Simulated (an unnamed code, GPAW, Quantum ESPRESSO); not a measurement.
# Monolayer MgCl2: surface electronic structure, part 3 of 8

Wanted: the bands by layer, the work function or ionisation potential, and valence spectra of monolayer MgCl2.

unnamed code, Quantum ESPRESSO 7.5 and GPAW 26.7.0; DFT, LDA, plane-wave PAW, default files, scalar-relativistic (the session's first sound run).

So far, gap on the k-mesh (eV): step 2 (the crystal that the slab is cut from) 3.92.

## Step 4: Layer-resolved bands, DOS and potential (continued)

The DOS has structure finer than the step of the table below, so its rows give means over 2 eV, whole bins alone (the curve runs from -16.8 to 8.32 eV). Peaks (eV: height): total -14.4: 6.87, -13.3: 13.0, -1.4: 13.1, 7.9: 6.40; Cl 3p -3.5: 4.65, -2.7: 5.88, -1.4: 12.9, -0.4: 3.87; Mg 3s -14.7: 0.523, -4.1: 0.639, 5.1: 0.586, 6.1: 2.50; Mg 3p* 6.3: 3.12, 6.9: 5.55, 7.4: 6.10, 7.9: 6.17; Cl 3s -14.4: 6.62, -13.3: 12.5.

* holds the states left over by the projection beside any projected weight of its own. The DOS by E, zero at the valence-band maximum; means over each step; values in states/eV/cell:

| E (eV) | total | Cl 3p | Mg 3s | Mg 3p* | Cl 3s |
| --- | --- | --- | --- | --- | --- |
| -14 | 3.92 | 0.0301 | 0.190 | 3.0e-4 | 3.70 |
| -12 | 0.0371 | 2.5e-4 | 9.3e-4 | 0 | 0.0358 |
| -10 | 0 | 0 | 0 | 0 | 0 |
| -8 | 0 | 0 | 0 | 0 | 0 |
| -6 | 0.0809 | 0.0642 | 0.0134 | 9.1e-4 | 0.00236 |
| -4 | 3.86 | 3.43 | 0.267 | 0.0731 | 0.0870 |
| -2 | 6.87 | 6.71 | 0.0467 | 0.1000 | 0.0174 |
| 0 | 1.19 | 1.18 | 0.00134 | 0.0115 | 0.00194 |
| 2 | 0 | 0 | 0 | 0 | 0 |
| 4 | 0.0584 | 0.00852 | 0.0342 | 0.00567 | 0.0100 |
| 6 | 3.18 | 0.338 | 1.07 | 1.68 | 0.0933 |

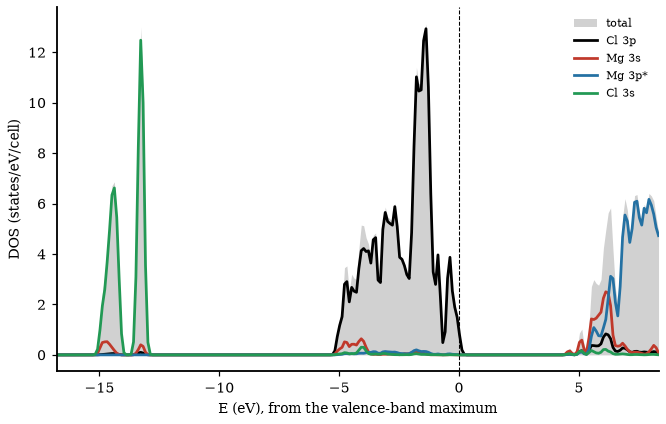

DOS, plotted against E.

Sums over each group's atoms; a table of it gives point samples, which can step over narrow peaks. The DOS of the group by E, zero at the valence-band maximum; 7 of 9 lines; values in states/eV:

| E (eV) | layer 1: Cl 3p | other layers: Cl 3p | layer 2: Cl 3p | inner group: Cl 3p | layer 3: Mg 3s | layer 1: Cl 3s | other layers: Cl 3s |
| --- | --- | --- | --- | --- | --- | --- | --- |
| -16 | 0 | 0 | 0 | 0 | 0 | 0 | 0 |
| -14 | 2.9e-4 | 2.9e-4 | 0.00129 | 0.00129 | 0.00302 | 3.1e-4 | 3.1e-4 |
| -12 | 0 | 0 | 0 | 0 | 0 | 0 | 0 |
| -10 | 0 | 0 | 0 | 0 | 0 | 0 | 0 |
| -8 | 0 | 0 | 0 | 0 | 0 | 0 | 0 |
| -6 | 0 | 0 | 0 | 0 | 0 | 0 | 0 |
| -4 | 0.492 | 0.492 | 1.52 | 1.52 | 0.480 | 0.0593 | 0.0593 |
| -2 | 1.90 | 1.90 | 0.762 | 0.762 | 0.0787 | 0.00493 | 0.00493 |
| 0 | 0.443 | 0.443 | 0.0185 | 0.0185 | 1.8e-4 | 5.2e-5 | 5.2e-5 |
| 2 | 0 | 0 | 0 | 0 | 0 | 0 | 0 |
| 4 | 0 | 0 | 0 | 0 | 0 | 0 | 0 |
| 6 | 0.156 | 0.156 | 0.162 | 0.162 | 2.11 | 0.0351 | 0.0351 |
| 8 | 0.0229 | 0.0229 | 0.0335 | 0.0335 | 0.227 | 0.00448 | 0.00448 |

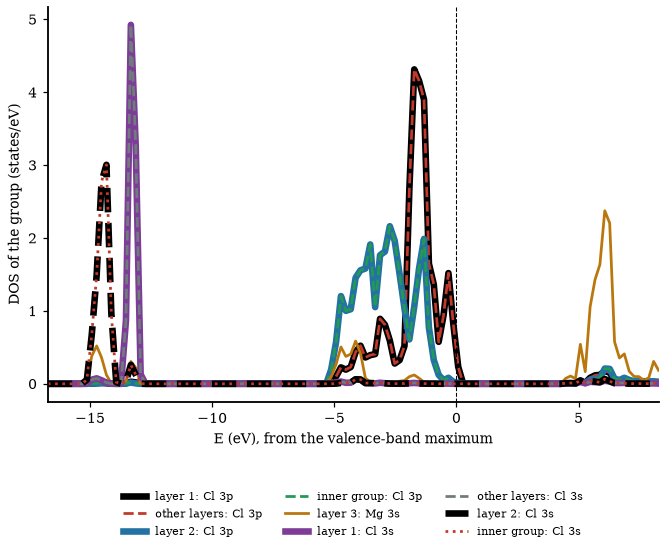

DOS of the group, plotted against E.

This run's widths, added to any smearing of the DOS itself: Gaussian 0.45 eV, Lorentzian 0.05 eV plus 0.08 an eV of depth. The intensity by binding energy, zero at the valence-band maximum; values in % of the maximum within 13 eV:

| binding energy (eV) | 21.2 eV | 40.8 eV | 1486.7 eV | 5950 eV | 8047.8 eV |
| --- | --- | --- | --- | --- | --- |
| 0 | 13.5 | 12.0 | 13.7 | 3.58 | 2.66 |
| 2 | 62.5 | 55.8 | 63.3 | 16.4 | 12.0 |
| 4 | 35.3 | 42.8 | 43.2 | 17.0 | 14.5 |
| 6 | 1.69 | 3.17 | 3.04 | 1.89 | 1.77 |
| 8 | 0.409 | 2.58 | 2.40 | 2.32 | 2.29 |
| 10 | 0.194 | 5.29 | 4.83 | 5.20 | 5.19 |
| 12 | - | 25.8 | 23.3 | 25.8 | 25.8 |
| 14 | - | 108 | 99.3 | 110 | 110 |
| 16 | - | 19.9 | 18.2 | 20.2 | 20.2 |

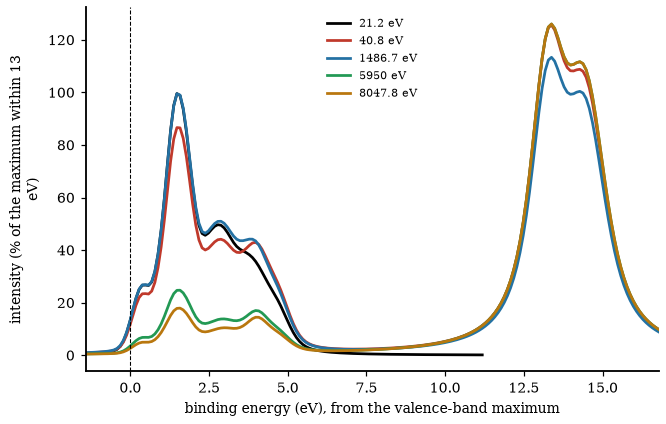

Intensity, plotted against binding energy.

Maxima picked by a test of local sharpness, so broad peaks and shoulders can be missing; peaks within 0.45 eV of a curve's cut are left out. Valence peaks, by row:

| photon energy (eV) | binding energy (eV) | height (% of the maximum within 13 eV) | main shell | its share (%) |
| --- | --- | --- | --- | --- |
| 21.2 | 2.803 | 49.72 | Cl 3p | 99.95 |
| 21.2 | 1.503 | 100 | Cl 3p | 99.96 |
| 40.8 | 14.25 | 108.8 | Cl 3s | 97.53 |
| 40.8 | 13.35 | 125.8 | Cl 3s | 98.34 |
| 40.8 | 3.953 | 43 | Cl 3p | 67.94 |
| 40.8 | 2.853 | 44.18 | Cl 3p | 91.39 |
| 40.8 | 1.503 | 87.12 | Cl 3p | 95.39 |
| 1487 | 14.25 | 100.4 | Cl 3s | 98.99 |
| 1487 | 13.35 | 113.5 | Cl 3s | 99.24 |
| 1487 | 3.853 | 44.24 | Cl 3p | 83.21 |
| 1487 | 2.853 | 51.06 | Cl 3p | 95.67 |
| 1487 | 1.503 | 100 | Cl 3p | 98.07 |
| 5950 | 14.25 | 111.7 | Cl 3s | 99.37 |
| 5950 | 13.35 | 126.1 | Cl 3s | 99.57 |
| 5950 | 4.003 | 17.06 | Cl 3p | 47.37 |
| 5950 | 2.953 | 13.84 | Cl 3p | 81 |
| 5950 | 1.553 | 24.88 | Cl 3p | 91.53 |
| 8048 | 14.25 | 111.7 | Cl 3s | 99.42 |
| 8048 | 13.35 | 126.1 | Cl 3s | 99.61 |
| 8048 | 4.003 | 14.54 | Cl 3s | 49.71 |
| 8048 | 1.553 | 18.01 | Cl 3p | 88.43 |

From the valence-band maximum. Table of planar mean, electrostatic potential by z:

| z (Å) | planar mean, electrostatic potential (eV) |
| --- | --- |
| 0 | 7.52 |
| 1 | 7.52 |
| 2 | 7.52 |
| 3 | 7.52 |
| 4 | 7.52 |
| 5 | 7.51 |
| 6 | 7.38 |
| 7 | 3.47 |
| 8 | -3.55 |
| 9 | -6.53 |
| 10 | -3.08 |
| 11 | -1.71 |
| 12 | 6.57 |
| 13 | 7.49 |
| 14 | 7.52 |
| 15 | 7.52 |
| 16 | 7.52 |
| 17 | 7.52 |
| 18 | 7.52 |

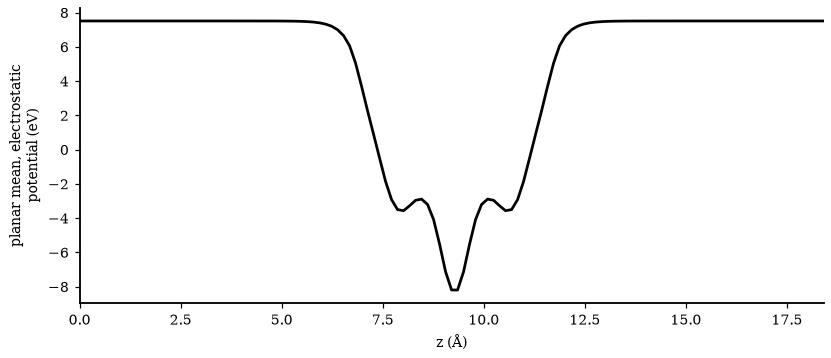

Planar mean, electrostatic potential, plotted against z.

The intensity has structure finer than the step of the table below, so its rows give means over 2 eV, whole bins alone (the curve runs from -16.8 to 1.42 eV). Peaks (eV: height): Cl K-beta -1.6: 99.8; Cl K-beta, E along x -1.7: 109; Cl K-beta, E along y -1.2: 76.2; Cl K-beta, E along z -1.5: 122; Cl L2,3 -13.4: 99.8.

Shapes are the site's partial DOS without matrix elements, which overweights lines from ligand s bands. Table of intensity by emission energy less the core level's binding energy, zero at the valence-band maximum; means over each step; values in % of the unpolarised maximum:

| emission energy less the core level's binding energy (eV) | Cl K-beta | Cl K-beta, E along x | Cl K-beta, E along y | Cl K-beta, E along z | Cl L2,3 | Mg L2,3 |
| --- | --- | --- | --- | --- | --- | --- |
| -14 | 0.565 | 0.444 | 0.493 | 0.758 | 85.9 | 28.0 |
| -12 | 0.617 | 0.579 | 0.585 | 0.688 | 28.6 | 6.67 |
| -10 | 0.903 | 0.922 | 0.920 | 0.866 | 4.49 | 1.46 |
| -8 | 1.85 | 1.90 | 1.98 | 1.66 | 1.85 | 1.25 |
| -6 | 7.86 | 7.66 | 10.3 | 5.61 | 1.32 | 9.91 |
| -4 | 43.5 | 48.1 | 41.3 | 41.1 | 3.65 | 59.8 |
| -2 | 79.0 | 84.4 | 62.9 | 89.7 | 1.27 | 13.6 |
| 0 | 27.0 | 15.5 | 44.0 | 21.5 | 0.445 | 1.19 |

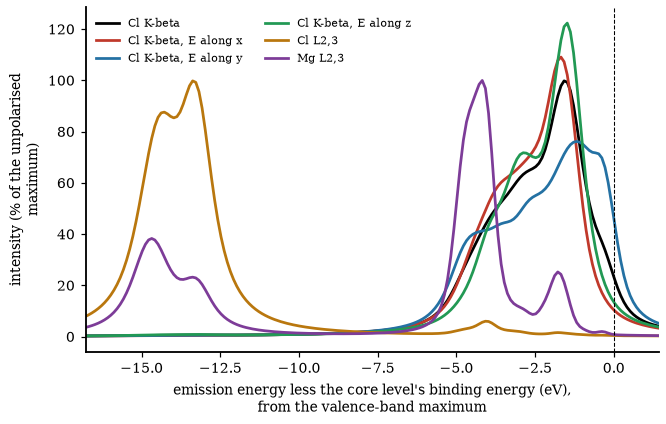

Intensity, plotted against emission energy less the core level's binding energy.

Sums over each group's atoms; left-over states aren't shared out by site. Site centres, by row:

| group | element | shell | occupied states | centre of occupied part (eV) | centre up to the window's top (eV) |
| --- | --- | --- | --- | --- | --- |
| layer 1 | Cl | 3s | 1.939 | -13.01 | -12.53 |
| layer 1 | Cl | 3p | 5.707 | -1.778 | -1.503 |
| layer 2 | Cl | 3s | 1.931 | -14.16 | -13.54 |
| layer 2 | Cl | 3p | 5.701 | -2.965 | -2.61 |
| layer 3 | Mg | 3s | 1.057 | -7.894 | 1.818 |
| inner group | Cl | 3s | 1.931 | -14.16 | -13.54 |
| inner group | Cl | 3p | 5.701 | -2.965 | -2.61 |
| other layers | Cl | 3s | 1.939 | -13.01 | -12.53 |
| other layers | Cl | 3p | 5.707 | -1.778 | -1.503 |

Window up to 8.3 eV. Shell moments, by row:

| element | shell | occupied states an atom | centre of occupied part (eV) | rms width of occupied part (eV) | centre up to the window's top (eV) | rms width up to the window's top (eV) |
| --- | --- | --- | --- | --- | --- | --- |
| Cl | 3s | 1.935 | -13.58 | 1.8 | -13.04 | 3.668 |
| Cl | 3p | 5.704 | -2.372 | 1.354 | -2.057 | 2.105 |
| Mg | 3s | 0.5286 | -7.894 | 5.062 | 1.818 | 7.052 |
| Mg | 3p* | 0.1859 | -2.638 | 1.23 | 6.98 | 1.918 |

Recipe: projected DOS times atomic cross section and asymmetry factor (linear light, 0° from the polarisation), occupied states only, Fermi edge at 300 K, a Lorentzian width of 0.05 eV growing by 0.08 eV per eV of binding energy, and a resolution of 0.45 eV. Each atom is damped by exp[−depth/(λ cos θ)], θ = 30° from the normal, λ from the universal curve. Curves are cut 10 eV under the photon energy, above any shell that the free atom's threshold puts out of reach, or at the lower edge of the window: 11.2 eV at 21.2 eV, 16.8 eV at 40.8 eV, 16.8 eV at 1486.7 eV, 16.8 eV at 5950 eV and 16.8 eV at 8047.8 eV. A star in tables and legends marks shells that hold the states left over by the projection (1.1 % of the filled ones), a stand-in for orbitals that the files don't project on. Matrix elements of the solid and inelastic losses aren't modelled, nor non-dipole terms, which matter above 3 keV.

How the area divides among the shells (%):

| shell | 21.2 eV | 40.8 eV | 1486.7 eV | 5950 eV | 8047.8 eV |
| --- | --- | --- | --- | --- | --- |
| Cl 3s | 0.0 | 63.4 | 59.5 | 86.7 | 90.1 |
| Cl 3p | 99.9 | 32.4 | 39.3 | 12.0 | 8.7 |
| Mg 3s | 0.1 | 3.7 | 1.2 | 1.3 | 1.3 |

Regions along c: top from 10.4 to 15.0 Å, middle from 8.7 to 9.9 Å. The top region's edge passes close to a layer, so the weights are only a guide.

States with weight above 0.08 nearest the zero at X of the zone, within the window kept, -5.0 to 7.5 eV (levels that the program groups as degenerate share a row):

| E (eV) | weight, total | weight, top | weight, middle |
| --- | --- | --- | --- |
| -4.04 | 2.00 | 0.46 | 0.54 |
| -3.01 | 2.00 | 0.52 | 0.41 |
| -2.20 | 2.00 | 0.76 | 0.09 |
| -2.16 | 2.00 | 0.39 | 0.32 |
| -1.36 | 2.00 | 0.66 | 0.27 |
| -0.15 | 2.00 | 0.87 | 0.03 |
| 5.71 | 2.00 | 0.37 | 0.68 |
| 6.80 | 2.00 | 0.42 | 0.72 |
| 7.53 | 2.00 | 0.68 | 0.25 |

States with weight above 0.08 nearest the zero at Γ of the zone, within the window kept, -5.0 to 7.5 eV (levels that the program groups as degenerate share a row):

| E (eV) | weight, total | weight, top | weight, middle |
| --- | --- | --- | --- |
| -3.45 | 1.00 | 0.30 | 0.07 |
| -3.11 | 1.00 | 0.27 | 0.29 |
| -2.31 | 1.00 | 0.20 | 0.17 |
| -2.05 | 1.00 | 0.20 | 0.15 |
| -1.50 | 1.00 | 0.32 | 0.14 |
| -1.36 | 1.00 | 0.32 | 0.15 |
| -1.23 | 1.00 | 0.34 | 0.08 |
| -1.20 | 1.00 | 0.37 | 0.06 |
| -0.19 | 1.00 | 0.44 | 0.02 |
| 0.00 | 1.00 | 0.43 | 0.01 |

States with weight above 0.08 nearest the zero at Y of the zone, within the window kept, -5.0 to 7.5 eV (levels that the program groups as degenerate share a row):

| E (eV) | weight, total | weight, top | weight, middle |
| --- | --- | --- | --- |
| -3.53 | 1.00 | 0.17 | 0.23 |
| -3.05 | 1.00 | 0.29 | 0.28 |
| -3.03 | 1.00 | 0.31 | 0.22 |
| -2.44 | 1.00 | 0.22 | 0.12 |
| -2.27 | 1.00 | 0.39 | 0.05 |
| -1.86 | 1.00 | 0.42 | 0.02 |
| -1.74 | 1.00 | 0.33 | 0.07 |
| -1.72 | 1.00 | 0.34 | 0.08 |
| -1.70 | 1.00 | 0.40 | 0.10 |
| -1.25 | 1.00 | 0.37 | 0.14 |

States with weight above 0.08 nearest the zero at S of the zone, within the window kept, -5.0 to 7.5 eV (levels that the program groups as degenerate share a row):

| E (eV) | weight, total | weight, top | weight, middle |
| --- | --- | --- | --- |
| -4.96 | 2.00 | 0.40 | 0.42 |
| -3.78 | 2.00 | 0.51 | 0.41 |
| -2.19 | 2.00 | 0.48 | 0.51 |
| -1.90 | 2.00 | 0.72 | 0.16 |
| -1.46 | 2.00 | 0.75 | 0.09 |
| -1.33 | 2.00 | 0.77 | 0.16 |
| 5.58 | 2.00 | 0.42 | 0.53 |
| 6.34 | 2.00 | 0.41 | 0.65 |
| 7.41 | 2.00 | 0.55 | 0.66 |

The largest force component on a free atom is 0.078 eV/Å. The relaxation held a dispersion term that this run leaves out, so the two needn't agree; the term doesn't enter the levels.

The run (unnamed code, SCF, states at listed k-points, fields at the nuclei and DOS, LDA, MgCl2, 6 atoms, k-mesh 4×8×1, cutoff 420 eV) took 7.7 s on 4 threads of Intel Xeon 6975P-C (Granite Rapids), shared host.

[end of part 3 of 8]

[Hosts, paths, dates, database ids (printed as entryN), source tags and the programs' standing remarks are cut or masked in the printed files.]

[Maps of the electrostatic potential energy from the unnamed code leave out the sawtooth potential of an applied field or a dipole correction, so their vacuum need not be flat; work functions include it.]
